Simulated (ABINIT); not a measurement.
## AlPO4 (P6_3mc): bands and cutoff in G0W0 with ABINIT

What does each rung of G0W0 on AlPO4 (P6_3mc) cost, and what does it buy?

Method: LDA and many-body steps on it, plane waves, in ABINIT 10.8.3.

## Step 1: The structure

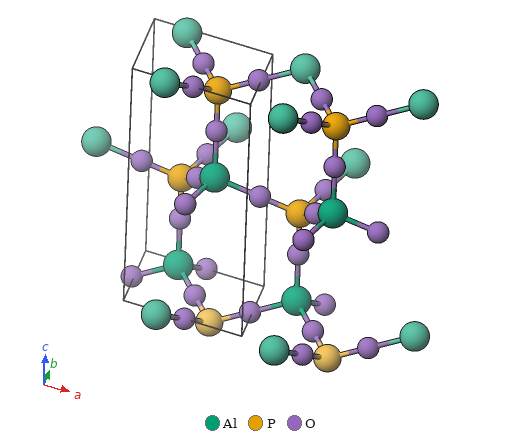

The cell as given, slightly off an axis (aluminium teal, phosphorus orange, oxygen purple). 2×1×1 cells are drawn. Some periodic images of atoms are drawn too.

The cell and positions are those that the Materials Project relaxed with its own functionals (PBE, PBE+U or r2SCAN), kept fixed.

## Step 2: Empty states on the mesh, 3×3×2 mesh, 533 bands

This step: ABINIT 10.8.3; DFT, LDA, plane waves, norm-conserving pseudopotentials.

The sums over transitions need many empty states on a uniform mesh; this step solves for them.

run.abi reads:

```
acell 3*1.0 Angstrom
rprim 
  5.286038595291 -0.000000000023 0.000000000000
  -2.643019297626 4.577843708919 0.000000000000
  0.000000000000 0.000000000000 8.629421130000
ntypat 3
znucl 13 15 8
natom 12
typat 1 1 2 2 3 3 3 3 3 3 3 3
xred 
  0.333333333333 0.666666666667 0.061953480000
  0.666666666667 0.333333333333 0.561953480000
  0.666666666667 0.333333333333 0.936991050000
  0.333333333333 0.666666666667 0.436991050000
  0.021461586667 0.510730793333 0.495434450000
  0.510730793333 0.021461586667 0.995434450000
  0.978538413333 0.489269206667 0.995434450000
  0.333333333333 0.666666666667 0.261550200000
  0.666666666667 0.333333333333 0.761550200000
  0.489269206667 0.510730793333 0.495434450000
  0.489269206667 0.978538413333 0.495434450000
  0.510730793333 0.489269206667 0.995434450000
pp_dirpath "pseudos"
pseudos "Al.upf, P.upf, O.upf"
ecut 36
ngkpt 3 3 2
nshiftk 1
shiftk 0 0 0
kptopt 1
chksymbreak 0
iscf -2
irdden 1
istwfk *1
nband 533
nbdbuf 48
tolwfr 1e-09
nstep 60
prtvol 0
indata_prefix "in"
outdata_prefix "out"
tmpdata_prefix "tmp"
```

Command:

```bash
$ OMP_NUM_THREADS=1 mpirun -n 6 abinit run.abi > log
```

Numbers of over 12 decimals in the logs are rounded to 6 here.

The program printed:

```text
.Version 10.8.3 of ABINIT. v10.8.2 released Aug 2026.

 Symmetries : space group P6_3 m c (#186); Bravais hP (primitive hexag.)
[... echo of the input left out ...]
== DATASET  1 ==================================================================
-   mpi_nproc: 6, omp_nthreads: 1 (-1 if OMP is not activated)

--- !DatasetInfo
iteration_state: {dtset: 1, }
dimensions: {natom: 12, nkpt: 6, mband: 533, nsppol: 1, nspinor: 1, nspden: 1, mpw: 14624, }
cutoff_energies: {ecut:  36.0, pawecutdg:  -1.0, }
[...]
3.53383    3.53442    3.53443    3.53965    3.53966    3.54749    3.54752    3.55140
   3.55156    3.55722    3.56228    3.56395    3.56742    3.56775    3.57030    3.57512
   3.57866    3.57986    3.58110    3.58472    3.60077
 prteigrs : prtvol=0 or 1, do not print more k-points.

== END DATASET(S) ==============================================================
================================================================================

 -outvars: echo values of variables after computation  --------
            nband         533
             nkpt           6
          spgroup         186
 [... the other variables as echoed above ...]

 Calculation completed.
```

Run time: 14 min. Hardware: 6 MPI ranks of Arm Neoverse V1, shared host; peak memory 1.7 GiB.

This step gave:

```yaml
gap: 5.343 eV
k_of_the_valence_top: 0, 0, 0
k_of_the_conduction_bottom: 0, 0, 0
least_direct_gap: 5.343 eV
k_points_computed: 6
lowest_point_of_the_top_converged_band_above_the_valence_top: 94.0341 eV
```

On this mesh the gap is 5.343 eV.

The density comes from a self-consistent run that is not shown.

## Step 3: Screening, 3×3×2 mesh, 121 bands, screening to 68.6 eV

The RPA dielectric matrix is built and inverted for each q.

This step: RPA screening on LDA, plane waves, norm-conserving pseudopotentials.

run.abi: that of step 2 with these lines changed.

```diff
@@ -30,10 +30,11 @@
 chksymbreak 0
-iscf -2
-irdden 1
 istwfk *1
-nband 533
-nbdbuf 48
-tolwfr 1e-09
-nstep 60
-prtvol 0
+occopt 1
+irdwfk 1
+optdriver 3
+nband 121
+ecuteps 2.52
+inclvkb 2
+awtr 1
+symchi 1
 indata_prefix "in"
```

Command:

```bash
$ OMP_NUM_THREADS=1 mpirun -n 8 abinit run.abi > log
```

The program printed:

```text
.Version 10.8.3 of ABINIT. v10.8.2 released Aug 2026.

 Symmetries : space group P6_3 m c (#186); Bravais hP (primitive hexag.)
[... echo of the input left out ...]
== DATASET  1 ==================================================================
-   mpi_nproc: 8, omp_nthreads: 1 (-1 if OMP is not activated)

--- !DatasetInfo
iteration_state: {dtset: 1, }
dimensions: {natom: 12, nkpt: 6, mband: 121, nsppol: 1, nspinor: 1, nspden: 1, mpw: 14624, }
cutoff_energies: {ecut:  36.0, pawecutdg:  -1.0, }
electrons: {nelect:   6.40000000E+01, charge:   0.00000000E+00, occopt:   1.00000000E+00, tsmear:   1.00000000E-02, }

 SCREENING: Calculation of the susceptibility and dielectric matrices

 Based on a program developped by R.W. Godby, V. Olevano, G. Onida, and L. Reining.
 Incorporated in ABINIT by V. Olevano, G.-M. Rignanese, and M. Torrent.
.Using double precision arithmetic ; gwpc =  8

[... cell and pseudopotentials left out ...]
--------------------------------------------------------------------------------

 ==== K-mesh for the wavefunctions ====
 Number of points in the irreducible wedge :     6
[... list of points left out ...]
 Together with 12 symmetry operations and time-reversal symmetry
 yields    18 points in the full Brillouin Zone.

 ==== Q-mesh for the screening function ====
 Number of points in the irreducible wedge :     6
[... list of points left out ...]
 Together with 12 symmetry operations and time-reversal symmetry
 yields    18 points in the full Brillouin Zone.

 setmesh: FFT mesh size selected  =    30x   30x   60
          total number of points  =        54000

 vcoul_init : cutoff-mode = AUXILIARY_FUNCTION
 q-points for optical limit:   1
     1)      0.000010    0.000020    0.000030

- screening: taking advantage of time-reversal symmetry
- Maximum band index for partially occupied states nbvw = 32
- Remaining bands to be divided among processors   nbcw = 89
- Number of bands treated by each node ~11

 Number of electrons calculated from density =   64.0000; Expected =   64.0000
 average of density, n =  0.045416
 r_s =    1.7387
 omega_plasma =   20.5571 [eV]

 calculating chi0 at frequencies [eV] :
  1    0.000000E+00    0.000000E+00
  2    0.000000E+00    2.055705E+01

--------------------------------------------------------------------------------
  q-point number  1        q = ( 0.000000, 0.000000, 0.000000) [r.l.u.]
--------------------------------------------------------------------------------
[... chi0 elements left out ...]
 For q-point:  0.000010 0.000020 0.000030
  dielectric constant =   1.9578
  dielectric constant without local fields =   2.1015

  Average fulfillment of the sum rule on Im[epsilon] for q-point    1 :     41.15  [%]
[... wings left out ...]
  q-point number  2        q = ( 0.333333, 0.000000, 0.000000) [r.l.u.]
--------------------------------------------------------------------------------
[... chi0 elements left out ...]
  Average fulfillment of the sum rule on Im[epsilon] for q-point    2 :     46.14  [%]

 [... 4 further q-points ...]
```

Wall time 72 s (8 MPI ranks); peak memory 4.3 GiB; 9.6 min of CPU time.

Numbers from this step:

| Item | Value |
| --- | --- |
| ε∞ with local fields, on this mesh, along the program's q direction | 1.958 |
| the same without local fields | 2.102 |
| plasma frequency | 20.56 eV |
| plane waves in the screening matrix | 287 |

Local fields lower ε∞ by 7 %. On a Γ-centred mesh this coarse the value itself is usually too large, while a short band sum pulls it down.

## Step 4: 121 bands, 68.6 eV

The self-energy is evaluated for the states that the input lists, and the levels follow from it, in one-shot runs by the linearised quasiparticle equation.

This step: G0W0 on LDA, plane waves, norm-conserving pseudopotentials.

run.abi: that of step 3 with these lines changed.

```diff
@@ -33,8 +33,17 @@
 irdwfk 1
-optdriver 3
+optdriver 4
 nband 121
+gwcalctyp 0
+ecutsigx 36
+symsigma 1
+nkptgw 2
+kptgw 
+  0.0000000000 0.0000000000 0.0000000000
+  0.0000000000 0.0000000000 0.5000000000
+bdgw 
+  31 34
+  31 34
 ecuteps 2.52
-inclvkb 2
-awtr 1
-symchi 1
+irdscr 1
+ppmodel 1
 indata_prefix "in"
```

The program printed:

```text
.Version 10.8.3 of ABINIT. v10.8.2 released Aug 2026.

 Symmetries : space group P6_3 m c (#186); Bravais hP (primitive hexag.)
[... echo of the input left out ...]
== DATASET  1 ==================================================================
-   mpi_nproc: 8, omp_nthreads: 1 (-1 if OMP is not activated)

--- !DatasetInfo
iteration_state: {dtset: 1, }
dimensions: {natom: 12, nkpt: 6, mband: 121, nsppol: 1, nspinor: 1, nspden: 1, mpw: 14624, }
cutoff_energies: {ecut:  36.0, pawecutdg:  -1.0, }
electrons: {nelect:   6.40000000E+01, charge:   0.00000000E+00, occopt:   1.00000000E+00, tsmear:   1.00000000E-02, }

 SIGMA: Calculation of the GW corrections

 Based on a program developped by R.W. Godby, V. Olevano, G. Onida, and L. Reining.
 Incorporated in ABINIT by V. Olevano, G.-M. Rignanese, and M. Torrent.
.Using double precision arithmetic ; gwpc =  8

[... cell and pseudopotentials left out ...]
--------------------------------------------------------------------------------

 ==== K-mesh for the wavefunctions ====
 Number of points in the irreducible wedge :     6
[... list of points left out ...]
 Together with 12 symmetry operations and time-reversal symmetry
 yields    18 points in the full Brillouin Zone.

 ==== Q-mesh for screening function ====
 Number of points in the irreducible wedge :     6
[... list of points left out ...]
 Together with 12 symmetry operations and time-reversal symmetry
 yields    18 points in the full Brillouin Zone.

 vcoul_init : cutoff-mode = AUXILIARY_FUNCTION
 q-points for optical limit:   1
     1)      0.000010    0.000020    0.000030
 setmesh: FFT mesh size selected  =    48x   48x   90
          total number of points  =       207360

 Number of electrons calculated from density =   64.0000; Expected =   64.0000
 average of density, n =  0.045416
 r_s =    1.7387
 omega_plasma =   20.5571 [eV]

 === KS Band Gaps ===
  >>>> For spin  1
   Minimum direct gap =   5.3430 [eV], located at k-point      :   0.0000  0.0000  0.0000
   Fundamental gap    =   5.3430 [eV], Top of valence bands at :   0.0000  0.0000  0.0000
                                       Bottom of conduction at :   0.0000  0.0000  0.0000
 SIGMA fundamental parameters:
 PLASMON POLE MODEL  1
 number of plane-waves for SigmaX                14547
 number of plane-waves for SigmaC and W            287
 number of plane-waves for wavefunctions         14547
 number of bands                                   121
 number of independent spin polarizations            1
 number of spinorial components                      1
 number of k-points in IBZ                           6
 number of q-points in IBZ                           6
 number of symmetry operations                      12
 number of k-points in BZ                           18
 number of q-points in BZ                           18
 number of frequencies for dSigma/dE                 9
 frequency step for dSigma/dE [eV]                0.25
 number of omega for Sigma on real axis              0
 max omega for Sigma on real axis  [eV]           0.00
 zcut for avoiding poles [eV]                     0.10

 EPSILON^-1 parameters (SCR file):
 dimension of the eps^-1 matrix on file            287
 dimension of the eps^-1 matrix used               287
 number of plane-waves for wavefunctions         14547
 number of bands                                   121
 number of q-points in IBZ                           6
 number of frequencies                               2
 number of real frequencies                          1
 number of imag frequencies                          1

 matrix elements of self-energy operator (all in [eV])

 Perturbative Calculation

--- !SelfEnergy_ee
iteration_state: {dtset: 1, }
kpoint     : [   0.000,    0.000,    0.000, ]
spin       : 1
KS_gap     :    5.343
QP_gap     :    8.331
Delta_QP_KS:    2.988
data: !SigmaeeData |
     Band     E0 <VxcDFT>   SigX SigC(E0)      Z dSigC/dE  Sig(E)    E-E0       E
       31  -1.641 -20.050 -25.868   4.087   0.825  -0.213 -21.477  -1.427  -3.068
       32  -1.636 -20.063 -25.878   4.086   0.825  -0.213 -21.489  -1.425  -3.061
       33   3.708  -8.016  -4.059  -2.214   0.896  -0.116  -6.454   1.562   5.270
       34   5.816  -9.901  -5.102  -2.475   0.884  -0.132  -7.848   2.053   7.869

--- !SelfEnergy_ee
iteration_state: {dtset: 1, }
kpoint     : [   0.000,    0.000,    0.500, ]
spin       : 1
KS_gap     :    6.064
QP_gap     :    9.134
Delta_QP_KS:    3.070
data: !SigmaeeData |
     Band     E0 <VxcDFT>   SigX SigC(E0)      Z dSigC/dE  Sig(E)    E-E0       E
       31  -1.638 -20.057 -25.873   4.087   0.825  -0.213 -21.483  -1.426  -3.065
       32  -1.638 -20.057 -25.873   4.087   0.825  -0.213 -21.483  -1.426  -3.065
       33   4.425  -8.299  -4.289  -2.171   0.894  -0.119  -6.655   1.644   6.069
       34   4.425  -8.299  -4.289  -2.171   0.894  -0.119  -6.655   1.644   6.069

== END DATASET(S) ==============================================================
================================================================================

 -outvars: echo values of variables after computation  --------
           etotal      0.0000000000E+00
            nband         121
             nkpt           6
          spgroup         186
 [... the other variables as echoed above ...]

 Calculation completed.
```

Elapsed: 8.6 s, on 8 MPI ranks; peak memory 2.4 GiB; 68 s of CPU time.

Numbers from this step:

```
G0W0 gap on the points computed              : 8.331 eV
starting gap on the mesh                     : 5.343 eV
k of the valence top                         : 0, 0, 0
k of the conduction bottom                   : 0, 0, 0
Z at the valence top                         : 0.825
Z at the conduction bottom                   : 0.896
least direct G0W0 gap on the computed points : 8.331 eV
```

The gap on the mesh goes from 5.34 eV to 8.33 eV, a correction of +2.99 eV.

## Step 5: Screening, 3×3×2 mesh, 168 bands, screening to 90.6 eV

This step: RPA screening on LDA, plane waves, norm-conserving pseudopotentials.

run.abi: that of step 4 with these lines changed.

```diff
@@ -33,17 +33,8 @@
 irdwfk 1
-optdriver 4
-nband 121
-gwcalctyp 0
-ecutsigx 36
-symsigma 1
-nkptgw 2
-kptgw 
-  0.0000000000 0.0000000000 0.0000000000
-  0.0000000000 0.0000000000 0.5000000000
-bdgw 
-  31 34
-  31 34
-ecuteps 2.52
-irdscr 1
-ppmodel 1
+optdriver 3
+nband 168
+ecuteps 3.33
+inclvkb 2
+awtr 1
+symchi 1
 indata_prefix "in"
```

The program printed:

```text
.Version 10.8.3 of ABINIT. v10.8.2 released Aug 2026.

 Symmetries : space group P6_3 m c (#186); Bravais hP (primitive hexag.)
[... echo of the input left out ...]
== DATASET  1 ==================================================================
-   mpi_nproc: 8, omp_nthreads: 1 (-1 if OMP is not activated)

--- !DatasetInfo
iteration_state: {dtset: 1, }
dimensions: {natom: 12, nkpt: 6, mband: 168, nsppol: 1, nspinor: 1, nspden: 1, mpw: 14624, }
cutoff_energies: {ecut:  36.0, pawecutdg:  -1.0, }
electrons: {nelect:   6.40000000E+01, charge:   0.00000000E+00, occopt:   1.00000000E+00, tsmear:   1.00000000E-02, }

 SCREENING: Calculation of the susceptibility and dielectric matrices

 Based on a program developped by R.W. Godby, V. Olevano, G. Onida, and L. Reining.
 Incorporated in ABINIT by V. Olevano, G.-M. Rignanese, and M. Torrent.
.Using double precision arithmetic ; gwpc =  8

[... cell and pseudopotentials left out ...]
--------------------------------------------------------------------------------

 ==== K-mesh for the wavefunctions ====
 Number of points in the irreducible wedge :     6
[... list of points left out ...]
 Together with 12 symmetry operations and time-reversal symmetry
 yields    18 points in the full Brillouin Zone.

 ==== Q-mesh for the screening function ====
 Number of points in the irreducible wedge :     6
[... list of points left out ...]
 Together with 12 symmetry operations and time-reversal symmetry
 yields    18 points in the full Brillouin Zone.

 setmesh: FFT mesh size selected  =    32x   32x   60
          total number of points  =        61440

 vcoul_init : cutoff-mode = AUXILIARY_FUNCTION
 q-points for optical limit:   1
     1)      0.000010    0.000020    0.000030

- screening: taking advantage of time-reversal symmetry
- Maximum band index for partially occupied states nbvw = 32
- Remaining bands to be divided among processors   nbcw = 136
- Number of bands treated by each node ~17

 Number of electrons calculated from density =   64.0000; Expected =   64.0000
 average of density, n =  0.045416
 r_s =    1.7387
 omega_plasma =   20.5571 [eV]

 calculating chi0 at frequencies [eV] :
  1    0.000000E+00    0.000000E+00
  2    0.000000E+00    2.055705E+01

--------------------------------------------------------------------------------
  q-point number  1        q = ( 0.000000, 0.000000, 0.000000) [r.l.u.]
--------------------------------------------------------------------------------
[... chi0 elements left out ...]
 For q-point:  0.000010 0.000020 0.000030
  dielectric constant =   1.9618
  dielectric constant without local fields =   2.1223

  Average fulfillment of the sum rule on Im[epsilon] for q-point    1 :     50.91  [%]
[... wings left out ...]
  q-point number  2        q = ( 0.333333, 0.000000, 0.000000) [r.l.u.]
--------------------------------------------------------------------------------
[... chi0 elements left out ...]
  Average fulfillment of the sum rule on Im[epsilon] for q-point    2 :     55.38  [%]

 [... 4 further q-points ...]
```

Wall time 1.9 min (8 MPI ranks); peak memory 4.9 GiB.

Numbers from this step:

```
ε∞ with local fields, on this mesh, along the program's q direction : 1.962
the same without local fields                                       : 2.122
plasma frequency                                                    : 20.56 eV
plane waves in the screening matrix                                 : 391
```

(Continued in part 2 of 2.)

[Paths, hosts, dates, memory and timing lines, banners, echoed tables and standing remarks are left out of the program output.]

[Logs are printed without paths, hosts, clocks, repeated set-up lines and the standing remarks that a program may print on its own settings, such as how far it seeks lower states.]

[Runs of the session that timed out or met a known fault of the program may be left out.]

[Hosts, paths, dates, database ids (printed as entryN), source tags and the programs' standing remarks are cut or masked in the printed files.]

[G0W0 gaps are taken among the corrected bands and points alone; a level outside them can change the order at an edge.]

[Where the unnamed code stands beside ABINIT at settings called matched, ABINIT's density can come from a denser mesh and the files from another edition; pairs whose starting gaps differed by over 0.03 eV were left out, so agreement reads better than it is.]
